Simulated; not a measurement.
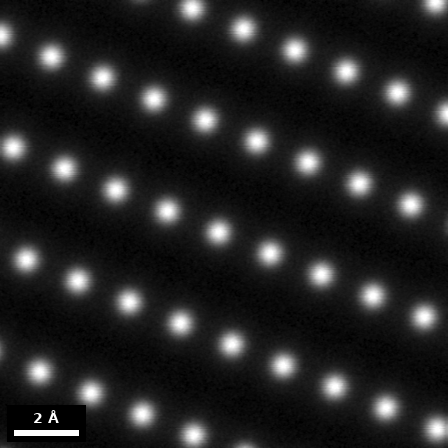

Dark-field STEM-like image of a crystal. Simulated incoherent Z contrast: every atom adds Z^1.7 spread by a probe of 0.50 Å full width; channelling and multiple scattering are left out. The probe carries 25 % of its weight in a tail 2.5 times as wide. The display is stretched by a gamma of 0.65; percentages refer to the linear signal. Shot noise and a slight drift were added.

Question: What two-dimensional lattice does the image show, and how large is its cell?

Answer: The pattern repeats on a rectangular net of 1.7 × 3.1 Å.

Question: What is the plane group of the image?

Answer: p2mm: mirror lines in two perpendicular directions, with twofold points where they cross.

The crystal is ThH₃ (I4/mmm, No. 139) seen along [101]. Model: coordinates from a relaxation at fixed volume with DFT LDA, scalar-relativistic, plane waves, PAW.

The LDA fixed-volume relaxation behind this (4 atoms in its input) needed 9.2 s of wall time on 4 threads (processor not recorded). The command was `dft run input.yaml --threads 4 --pin off --max-ram 4096MiB --backend cpu --events-out ev --progress --plain --runs-dir out`. The program was a development build.
